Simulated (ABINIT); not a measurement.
# What self-consistency adds to GW gaps

Aim: the change of gap from eigenvalue and quasiparticle self-consistency over a set of crystals.

Gaps and energies not marked as measured are computed: ABINIT 10.8.3, plane waves, norm-conserving files.

The database entry behind the starting cell differs from later determinations by our own check (0.1 to 0.3 % short, probably kX units), so it need not match the best structure at ambient conditions.

### 1. Method

Loops that did not settle are left out of this table. Each loop was run until the gap settled to 0.01 to 0.02 eV. evGW0 updates the levels in G alone, evGW those in G and W, QSGW levels and orbitals. Where a scheme ran at other bands or cutoff, its change from its own G0W0 step is added to the G0W0 column.

One of the inputs, for Te2W (P6_3/mmc):

```
acell 3*1.0 Angstrom
rprim 
  3.561546647824 -0.000000000006 0.000000000000
  -1.780773323907 3.084389873782 0.000000000000
  0.000000000000 0.000000000000 14.847225700000
ntypat 2
znucl 52 74
natom 6
typat 1 1 1 1 2 2
xred 
  0.333333333333 0.666666666667 0.870815100000
  0.666666666667 0.333333333333 0.129184900000
  0.666666666667 0.333333333333 0.370815100000
  0.333333333333 0.666666666667 0.629184900000
  0.333333333333 0.666666666667 0.250000000000
  0.666666666667 0.333333333333 0.750000000000
pp_dirpath "pseudos"
pseudos "Te.upf, W.upf"
ecut 58
ngkpt 3 3 1
nshiftk 1
shiftk 0 0 0
kptopt 1
chksymbreak 0
istwfk *1
occopt 1
irdwfk 1
optdriver 4
nband 260
gwcalctyp 0
ecutsigx 58
symsigma 1
nkptgw 2
kptgw 
  0.3333333333 0.3333333333 0.0000000000
  0.0000000000 0.0000000000 0.0000000000
bdgw 
  61 64
  61 64
ecuteps 4.8
irdscr 1
ppmodel 1
indata_prefix "in"
outdata_prefix "out"
tmpdata_prefix "tmp"
```

### 2. The crystals

| crystal | space group | atoms | Å³/atom | start | mesh | bands | screening cutoff (eV) |
| --- | --- | --- | --- | --- | --- | --- | --- |
| Te2W (P6_3/mmc) | P6_3/mmc | 6 | 27.2 | PBEsol | 3×3×1 | 260 | 130.6 |
| HCl (Imm2) | Imm2 | 2 | 26.5 | LDA | 4×4×4 | 44 | 108.8 |
| TlCl (Pm-3m) | Pm-3m | 2 | 28.2 | PBE | 4×4×4 | 82 | 130.6 |
| MgTe (Fm-3m) | Fm-3m | 2 | 26.3 | LDA | 4×4×4 | 56 | 108.8 |
| ZnSe (Stilleite) | F-43m | 2 | 22.8 | PBE | 4×4×4 | 64 | 106.1 |
| MgS (Niningerite) | Fm-3m | 2 | 17.6 | LDA | 4×4×4 | 34 | 108.8 |
| KZnF3 (Pm-3m) | Pm-3m | 5 | 13.3 | LDA | 2×2×2 | 69 | 106.1 |

### 3. Gaps on the mesh

In eV.

| crystal | start | G0W0 | evGW0 | evGW | QSGW |
| --- | --- | --- | --- | --- | --- |
| Te2W (P6_3/mmc) | 0.94 | 1.42 | 1.48 | 1.54 | 1.41 |
| HCl (Imm2) | 4.80 | 9.03 | - | - | 10.46 |
| TlCl (Pm-3m) | 2.08 | 3.22 | 3.39 | 3.76 | 3.77 |
| MgTe (Fm-3m) | 0.36 | 1.01 | 1.11 | 1.27 | 1.36 |
| ZnSe (Stilleite) | 1.29 | 2.01 | 2.13 | 2.37 | 2.43 |
| MgS (Niningerite) | 2.56 | 4.27 | - | - | 5.00 |
| KZnF3 (Pm-3m) | 3.74 | 7.91 | 8.49 | 9.52 | 9.56 |

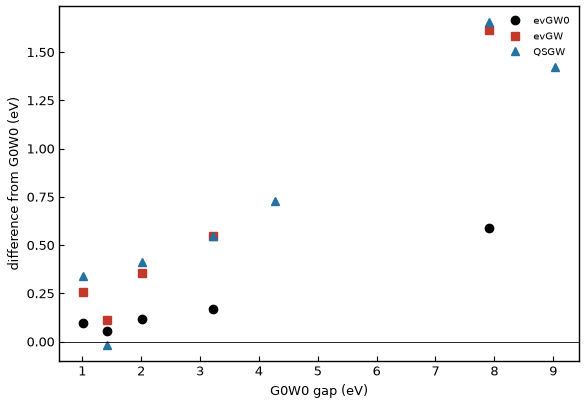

Each treatment against G0W0.

### 4. Differences

| treatment | crystals | mean change from G0W0 (eV) | least | most | mean change (% of the gap) |
| --- | --- | --- | --- | --- | --- |
| evGW0 | 5 | +0.21 | +0.05 | +0.59 | +6 |
| evGW | 5 | +0.58 | +0.11 | +1.61 | +18 |
| QSGW | 7 | +0.73 | −0.02 | +1.65 | +18 |

### 5. Results

```
crystals           : 7
nearest to G0W0    : evGW0, +0.21 eV on average
farthest from G0W0 : QSGW, +0.73 eV on average
```

Against G0W0 the mean changes are +0.21 eV (evGW0), +0.58 eV (evGW) and +0.73 eV (QSGW). Updating W usually weakens the screening, since the gap it sees is wider. Relative to its gap, MgTe (Fm-3m) responds most to QSGW: +0.34 eV on 1.01 eV. For evGW0 the change grows with the gap (correlation 0.99). For evGW the change grows with the gap (correlation 0.99). Vertex terms are left out. For MgTe, Te2W, TlCl and ZnSe: the many-body steps are scalar-relativistic: spin-orbit coupling is not in them. In the updated screening the q = 0 part is built from Kohn-Sham bands under a rigid shift, the other q from the quasiparticle levels. For TlCl: where an edge is built on 6p states of lead, bismuth or thallium, scalar-relativistic gaps usually stand too wide, by a few tenths to over one eV. For KZnF3: a d shell, filled or nearly so, lies near the gap. One-shot GW converges very slowly in bands there, not always from below, and on a semilocal start the gap tends to come out low; starts rich in exact exchange can overshoot instead.

Measured cost of this study's runs, whether or not they are used above (ABINIT), on shared hosts:

| run | level | formula | atoms | k-mesh | cutoff | bands | screening cutoff | frequencies | hardware | runs | wall time |
| --- | --- | --- | --- | --- | --- | --- | --- | --- | --- | --- | --- |
| SCF | LDA | KZnF3; MgS | 2 to 5 | 6×6×6 | 36 Ha to 38 Ha | – | – | – | 4 MPI ranks of Arm Neoverse V2 | 2 | 5.5 to 35 s each |
| bands | LDA | KZnF3; MgS | 2 to 5 | – | 36 Ha to 38 Ha | – | – | – | 4 MPI ranks of Arm Neoverse V2 | 2 | 7.8 to 45 s each |
| states at fixed density | LDA | KZnF3; MgS | 2 to 5 | 2×2×2 to 4×4×4 | 36 Ha to 38 Ha | 38 to 56 | – | – | 4 MPI ranks of Arm Neoverse V2 | 2 | 4.7 to 10 s each |
| screening | LDA | KZnF3; MgS | 2 to 5 | 2×2×2 to 4×4×4 | 36 Ha to 38 Ha | 34 to 52 | 3.2 Ha to 4 Ha | plasmon pole | 4 MPI ranks of Arm Neoverse V2 | 2 | 4 to 5.2 s each |
| G0W0 self-energy | LDA | KZnF3; MgS | 2 to 5 | 2×2×2 to 4×4×4 | 36 Ha to 38 Ha | 34 to 52 | 3.2 Ha to 4 Ha | plasmon pole | 4 MPI ranks of Arm Neoverse V2 | 2 | 2.5 to 3.6 s each |
| QSGW self-energy, one cycle | LDA | KZnF3; MgS | 2 to 5 | 2×2×2 to 4×4×4 | 36 Ha to 38 Ha | 34 to 52 | 3.2 Ha to 4 Ha | plasmon pole | 4 MPI ranks of Arm Neoverse V2 | 13 | 11 to 43 s each |
| screening, one cycle | LDA | KZnF3; MgS | 2 to 5 | 2×2×2 to 4×4×4 | 36 Ha to 38 Ha | 34 to 52 | 3.2 Ha to 4 Ha | plasmon pole | 4 MPI ranks of Arm Neoverse V2 | 21 | 2.1 to 4.7 s each |
| SCF | LDA | KZnF3 | 5 | 6×6×6 | 36 Ha | – | – | – | 4 MPI ranks of Arm Neoverse V1 | 1 | 43 s |
| bands | LDA | KZnF3 | 5 | – | 36 Ha | – | – | – | 4 MPI ranks of Arm Neoverse V1 | 1 | 54 s |
| states at fixed density | LDA | KZnF3 | 5 | 2×2×2 | 36 Ha | 75 | – | – | 4 MPI ranks of Arm Neoverse V1 | 1 | 20 s |
| screening | LDA | KZnF3 | 5 | 2×2×2 | 36 Ha | 69 | 3.9 Ha | plasmon pole | 4 MPI ranks of Arm Neoverse V1 | 1 | 8.3 s |
| G0W0 self-energy | LDA | KZnF3 | 5 | 2×2×2 | 36 Ha | 69 | 3.9 Ha | plasmon pole | 4 MPI ranks of Arm Neoverse V1 | 1 | 5.1 s |
| evGW0 self-energy, one cycle | LDA | KZnF3 | 5 | 2×2×2 | 36 Ha | 69 | 3.9 Ha | plasmon pole | 4 MPI ranks of Arm Neoverse V1 | 3 | 20 s each |
| screening, one cycle | LDA | KZnF3 | 5 | 2×2×2 | 36 Ha | 69 | 3.9 Ha | plasmon pole | 4 MPI ranks of Arm Neoverse V1 | 7 | 4.7 to 6.9 s each |
| evGW self-energy, one cycle | LDA | KZnF3 | 5 | 2×2×2 | 36 Ha | 69 | 3.9 Ha | plasmon pole | 4 MPI ranks of Arm Neoverse V1 | 4 | 20 s each |
| SCF | PBE | ZnSe; TlCl | 2 | 6×6×6 | 34 Ha to 48 Ha | – | – | – | 4 MPI ranks of Arm Neoverse V1 | 2 | 15 to 28 s each |
| bands | PBE | ZnSe; TlCl | 2 | – | 34 Ha to 48 Ha | – | – | – | 4 MPI ranks of Arm Neoverse V1 | 2 | 17 to 30 s each |
| states at fixed density | PBE | ZnSe; TlCl | 2 | 4×4×4 | 34 Ha to 48 Ha | 60 to 103 | – | – | 4 MPI ranks of Arm Neoverse V1 | 2 | 19 to 29 s each |
| screening | PBE | ZnSe; TlCl | 2 | 4×4×4 | 34 Ha to 48 Ha | 56 to 95 | 4 Ha to 5 Ha | plasmon pole | 4 MPI ranks of Arm Neoverse V1 | 2 | 15 to 41 s each |
| G0W0 self-energy | PBE | ZnSe; TlCl | 2 | 4×4×4 | 34 Ha to 48 Ha | 56 to 95 | 4 Ha to 5 Ha | plasmon pole | 4 MPI ranks of Arm Neoverse V1 | 2 | 5.8 to 5.9 s each |
| QSGW self-energy, one cycle | PBE | ZnSe; TlCl | 2 | 4×4×4 | 34 Ha to 48 Ha | 56 to 95 | 4 Ha to 5 Ha | plasmon pole | 4 MPI ranks of Arm Neoverse V1 | 13 | 65 s to 4.6 min each |
| screening, one cycle | PBE | ZnSe; TlCl | 2 | 4×4×4 | 34 Ha to 48 Ha | 56 to 95 | 4 Ha to 5 Ha | plasmon pole | 4 MPI ranks of Arm Neoverse V1 | 21 | 5.3 to 35 s each |
| SCF | PBE | ZnSe | 2 | 6×6×6 | 48 Ha | – | – | – | 8 MPI ranks of Intel Xeon Platinum 8488C (Sapphire Rapids) | 1 | 17 s |
| bands | PBE | ZnSe | 2 | – | 48 Ha | – | – | – | 8 MPI ranks of Intel Xeon Platinum 8488C (Sapphire Rapids) | 1 | 20 s |
| states at fixed density | PBE | ZnSe | 2 | 4×4×4 | 48 Ha | 149 | – | – | 8 MPI ranks of Intel Xeon Platinum 8488C (Sapphire Rapids) | 1 | 96 s |
| screening | PBE | ZnSe | 2 | 4×4×4 | 48 Ha | 141 | 6 Ha | plasmon pole | 8 MPI ranks of Intel Xeon Platinum 8488C (Sapphire Rapids) | 1 | 45 s |
| G0W0 self-energy | PBE | ZnSe | 2 | 4×4×4 | 48 Ha | 141 | 6 Ha | plasmon pole | 8 MPI ranks of Intel Xeon Platinum 8488C (Sapphire Rapids) | 1 | 5.5 s |
| evGW0 self-energy, one cycle | PBE | ZnSe | 2 | 4×4×4 | 48 Ha | 141 | 6 Ha | plasmon pole | 8 MPI ranks of Intel Xeon Platinum 8488C (Sapphire Rapids) | 3 | 2 to 2.1 min each |
| screening, one cycle | PBE | ZnSe | 2 | 4×4×4 | 48 Ha | 141 | 6 Ha | plasmon pole | 8 MPI ranks of Intel Xeon Platinum 8488C (Sapphire Rapids) | 6 | 9.6 to 35 s each |
| evGW self-energy, one cycle | PBE | ZnSe | 2 | 4×4×4 | 48 Ha | 141 | 6 Ha | plasmon pole | 8 MPI ranks of Intel Xeon Platinum 8488C (Sapphire Rapids) | 3 | 1.7 to 2.2 min each |
| SCF | PBE | ZnSe | 2 | 6×6×6 | 48 Ha | – | – | – | 4 MPI ranks of Arm Neoverse V2 | 1 | 21 s |
| bands | PBE | ZnSe | 2 | – | 48 Ha | – | – | – | 4 MPI ranks of Arm Neoverse V2 | 1 | 22 s |
| states at fixed density | PBE | ZnSe | 2 | 4×4×4 | 48 Ha | 70 | – | – | 4 MPI ranks of Arm Neoverse V2 | 1 | 11 s |
| screening | PBE | ZnSe | 2 | 4×4×4 | 48 Ha | 64 | 3.9 Ha | plasmon pole | 4 MPI ranks of Arm Neoverse V2 | 1 | 18 s |
| G0W0 self-energy | PBE | ZnSe | 2 | 4×4×4 | 48 Ha | 64 | 3.9 Ha | plasmon pole | 4 MPI ranks of Arm Neoverse V2 | 1 | 3.5 s |
| evGW0 self-energy, one cycle | PBE | ZnSe | 2 | 4×4×4 | 48 Ha | 64 | 3.9 Ha | plasmon pole | 4 MPI ranks of Arm Neoverse V2 | 3 | 58 to 61 s each |
| screening, one cycle | PBE | ZnSe | 2 | 4×4×4 | 48 Ha | 64 | 3.9 Ha | plasmon pole | 4 MPI ranks of Arm Neoverse V2 | 6 | 5.4 to 15 s each |
| evGW self-energy, one cycle | PBE | ZnSe | 2 | 4×4×4 | 48 Ha | 64 | 3.9 Ha | plasmon pole | 4 MPI ranks of Arm Neoverse V2 | 3 | 59 to 60 s each |
| SCF | LDA | MgTe | 2 | 6×6×6 | 39 Ha | – | – | – | 8 MPI ranks of Arm Neoverse V1 | 2 | 8.8 s each |
| bands | LDA | MgTe | 2 | – | 39 Ha | – | – | – | 8 MPI ranks of Arm Neoverse V1 | 2 | 12 s each |
| states at fixed density | LDA | MgTe | 2 | 4×4×4 | 39 Ha | 60 to 88 | – | – | 8 MPI ranks of Arm Neoverse V1 | 2 | 7 to 9.9 s each |
| screening | LDA | MgTe | 2 | 4×4×4 | 39 Ha | 56 to 80 | 4 Ha to 4.8 Ha | plasmon pole | 8 MPI ranks of Arm Neoverse V1 | 2 | 10 to 14 s each |
| G0W0 self-energy | LDA | MgTe | 2 | 4×4×4 | 39 Ha | 56 to 80 | 4 Ha to 4.8 Ha | plasmon pole | 8 MPI ranks of Arm Neoverse V1 | 2 | 4.2 to 5 s each |
| evGW0 self-energy, one cycle | LDA | MgTe | 2 | 4×4×4 | 39 Ha | 80 | 4.8 Ha | plasmon pole | 8 MPI ranks of Arm Neoverse V1 | 3 | 44 to 45 s each |
| screening, one cycle | LDA | MgTe | 2 | 4×4×4 | 39 Ha | 56 to 80 | 4 Ha to 4.8 Ha | plasmon pole | 8 MPI ranks of Arm Neoverse V1 | 14 | 3.7 to 13 s each |
| evGW self-energy, one cycle | LDA | MgTe | 2 | 4×4×4 | 39 Ha | 80 | 4.8 Ha | plasmon pole | 8 MPI ranks of Arm Neoverse V1 | 3 | 45 s each |
| QSGW self-energy, one cycle | LDA | MgTe | 2 | 4×4×4 | 39 Ha | 56 | 4 Ha | plasmon pole | 8 MPI ranks of Arm Neoverse V1 | 5 | 57 to 58 s each |
| SCF | PBE | TlCl | 2 | 6×6×6 | 34 Ha | – | – | – | 8 MPI ranks of Arm Neoverse V2 | 1 | 7.8 s |
| bands | PBE | TlCl | 2 | – | 34 Ha | – | – | – | 8 MPI ranks of Arm Neoverse V2 | 1 | 8.6 s |
| states at fixed density | PBE | TlCl | 2 | 4×4×4 | 34 Ha | 90 | – | – | 8 MPI ranks of Arm Neoverse V2 | 1 | 14 s |
| screening | PBE | TlCl | 2 | 4×4×4 | 34 Ha | 82 | 4.8 Ha | plasmon pole | 8 MPI ranks of Arm Neoverse V2 | 1 | 10 s |
| G0W0 self-energy | PBE | TlCl | 2 | 4×4×4 | 34 Ha | 82 | 4.8 Ha | plasmon pole | 8 MPI ranks of Arm Neoverse V2 | 1 | 4.8 s |
| evGW0 self-energy, one cycle | PBE | TlCl | 2 | 4×4×4 | 34 Ha | 82 | 4.8 Ha | plasmon pole | 8 MPI ranks of Arm Neoverse V2 | 3 | 38 s each |
| screening, one cycle | PBE | TlCl | 2 | 4×4×4 | 34 Ha | 82 | 4.8 Ha | plasmon pole | 8 MPI ranks of Arm Neoverse V2 | 6 | 4 to 8.7 s each |
| evGW self-energy, one cycle | PBE | TlCl | 2 | 4×4×4 | 34 Ha | 82 | 4.8 Ha | plasmon pole | 8 MPI ranks of Arm Neoverse V2 | 3 | 38 s each |
| SCF | LDA | HCl | 2 | 6×6×6 | 31 Ha | – | – | – | 8 MPI ranks of Arm Neoverse N1 | 1 | 12 s |
| bands | LDA | HCl | 2 | – | 31 Ha | – | – | – | 8 MPI ranks of Arm Neoverse N1 | 1 | 12 s |
| states at fixed density | LDA | HCl | 2 | 4×4×4 | 31 Ha | 48 | – | – | 8 MPI ranks of Arm Neoverse N1 | 1 | 20 s |
| screening | LDA | HCl | 2 | 4×4×4 | 31 Ha | 44 | 4 Ha | plasmon pole | 8 MPI ranks of Arm Neoverse N1 | 1 | 2 min |
| G0W0 self-energy | LDA | HCl | 2 | 4×4×4 | 31 Ha | 44 | 4 Ha | plasmon pole | 8 MPI ranks of Arm Neoverse N1 | 1 | 6.7 s |
| QSGW self-energy, one cycle | LDA | HCl | 2 | 4×4×4 | 31 Ha | 44 | 4 Ha | plasmon pole | 8 MPI ranks of Arm Neoverse N1 | 7 | 7.9 to 13 min each |
| screening, one cycle | LDA | HCl | 2 | 4×4×4 | 31 Ha | 44 | 4 Ha | plasmon pole | 8 MPI ranks of Arm Neoverse N1 | 12 | 4.5 s to 3.1 min each |
| SCF | PBEsol | Te2W | 6 | 6×6×1 | 58 Ha | – | – | – | 4 MPI ranks of Intel Xeon Platinum 8488C (Sapphire Rapids) | 1 | 4.2 min |
| states at fixed density | PBEsol | Te2W | 6 | 3×3×1 | 58 Ha | 203 | – | – | 3 MPI ranks of Intel Xeon Platinum 8488C (Sapphire Rapids) | 1 | 5.5 min |
| screening | PBEsol | Te2W | 6 | 3×3×1 | 58 Ha | 185 | 4 Ha | plasmon pole | 4 MPI ranks of Intel Xeon Platinum 8488C (Sapphire Rapids) | 1 | 4 min |
| G0W0 self-energy | PBEsol | Te2W | 6 | 3×3×1 | 58 Ha | 185 | 4 Ha | plasmon pole | 4 MPI ranks of Intel Xeon Platinum 8488C (Sapphire Rapids) | 1 | 22 s |
| QSGW self-energy, one cycle | PBEsol | Te2W | 6 | 3×3×1 | 58 Ha | 185 | 4 Ha | plasmon pole | 4 MPI ranks of Intel Xeon Platinum 8488C (Sapphire Rapids) | 5 | 2.6 to 3.2 min each |
| screening, one cycle | PBEsol | Te2W | 6 | 3×3×1 | 58 Ha | 185 | 4 Ha | plasmon pole | 4 MPI ranks of Intel Xeon Platinum 8488C (Sapphire Rapids) | 8 | 52 s to 3.4 min each |
| SCF | PBEsol | Te2W | 6 | 6×6×1 | 58 Ha | – | – | – | 7 MPI ranks of Arm Neoverse V1 | 1 | 1.9 min |
| states at fixed density | PBEsol | Te2W | 6 | 3×3×1 | 58 Ha | 286 | – | – | 3 MPI ranks × 2 threads of Arm Neoverse V1 | 1 | 4.6 min |
| screening | PBEsol | Te2W | 6 | 3×3×1 | 58 Ha | 260 | 4.8 Ha | plasmon pole | 8 MPI ranks of Arm Neoverse V1 | 1 | 2.9 min |
| G0W0 self-energy | PBEsol | Te2W | 6 | 3×3×1 | 58 Ha | 260 | 4.8 Ha | plasmon pole | 8 MPI ranks of Arm Neoverse V1 | 1 | 24 s |
| evGW0 self-energy, one cycle | PBEsol | Te2W | 6 | 3×3×1 | 58 Ha | 260 | 4.8 Ha | plasmon pole | 8 MPI ranks of Arm Neoverse V1 | 4 | 2.5 min each |
| screening, one cycle | PBEsol | Te2W | 6 | 3×3×1 | 58 Ha | 260 | 4.8 Ha | plasmon pole | 8 MPI ranks of Arm Neoverse V1 | 4 | 47 s to 2.3 min each |
| evGW self-energy, one cycle | PBEsol | Te2W | 6 | 3×3×1 | 58 Ha | 260 | 4.8 Ha | plasmon pole | 8 MPI ranks of Arm Neoverse V1 | 2 | 2.5 min each |

Each time is that of one step. Some steps read the files of earlier runs, which need not all be listed here.

[Logs are printed without paths, hosts, clocks, repeated set-up lines and the standing remarks that a program may print on its own settings, such as how far it seeks lower states.]

[Left out beforehand: crystals with runaway screening, known faults of the files or negative or very small gaps, and measured values struck by readers.]

[Hosts, paths, dates, database ids (printed as entryN), source tags and the programs' standing remarks are cut or masked in the printed files.]
